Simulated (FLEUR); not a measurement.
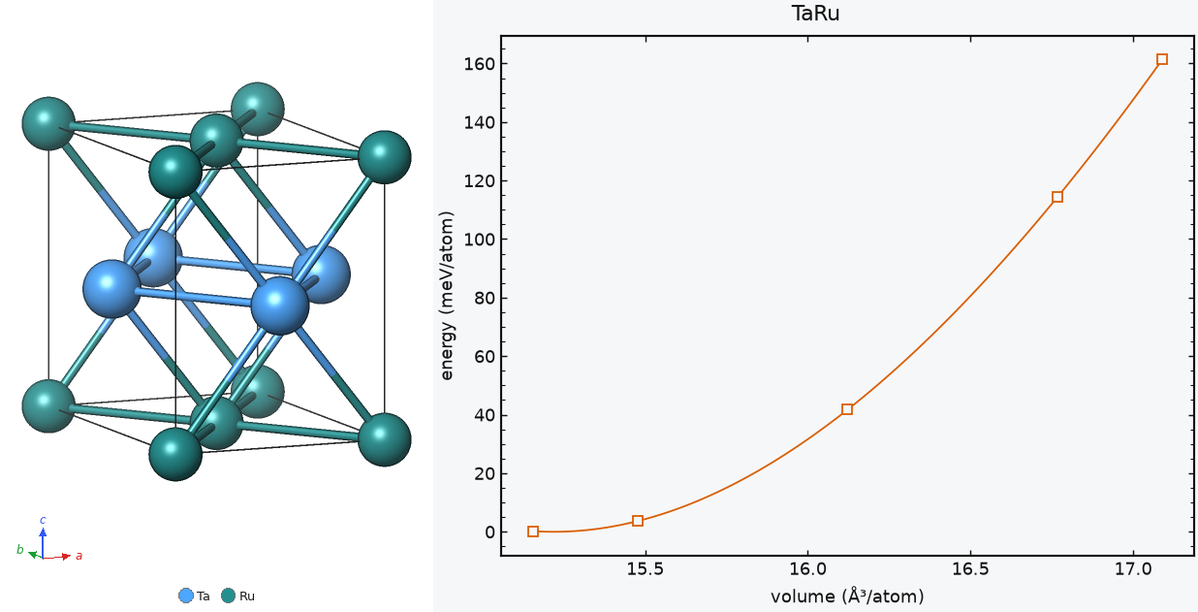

The plot gives the computed energy against volume for TaRu, space group Cmmm (No. 65). The conventional cell is drawn beside the plot.

Starting cell:
```xyz
2
Lattice="1.6541 -2.3416 0.0000 1.6541 2.3416 0.0000 0.0000 0.0000 4.1624" Properties=species:S:1:pos:R:3 pbc="T T T"
Ta    1.6541    0.0000    2.0812
Ru    0.0000    0.0000    0.0000
```

Calculation (FLEUR MaX-R8.1 (later development tree)): all-electron LAPW DFT, no spin polarisation; energies at scaled volumes of the given cell, shape and fractions fixed, counted from the fit's minimum, third-order Birch-Murnaghan fit. Level: LDA.

k mesh 10×10×7; occupations Fermi–Dirac; smearing width 0.05 eV; potentials all electron; program settings basis FLAPW, kmax 4.45 1/bohr.

This calculation gives: equilibrium volume 15.22 Å³/atom and bulk modulus 276 GPa.

Now the level changes from LDA to SCAN. Predict the effect.

The equilibrium volume rises from 15.22 to 15.54 Å³/atom (+2.1 %) and the bulk modulus falls from 276 to 266 GPa (−3.6 %).

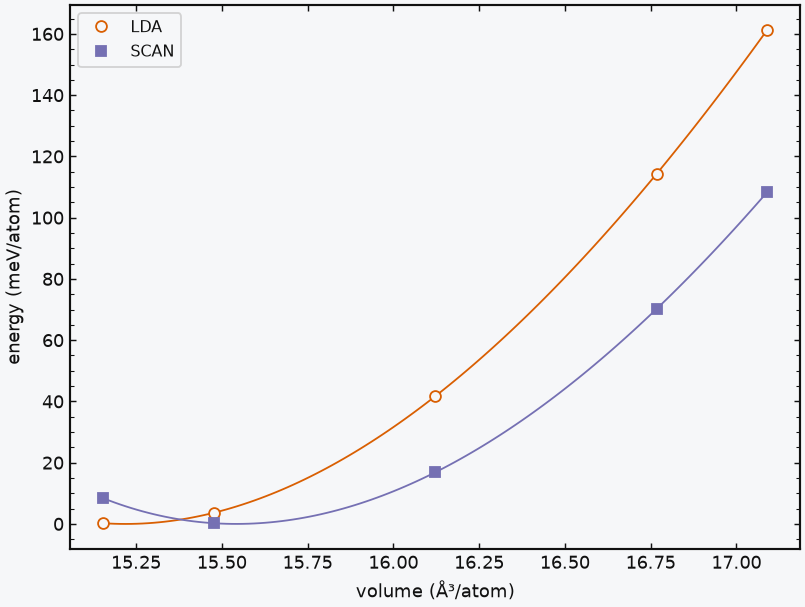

The two results together.

For both, limits of the calculation: shape and atomic fractions are frozen while scaling, which makes layered, chain and framework solids too stiff.

V0 and the bulk modulus come from third-order Birch–Murnaghan fits.
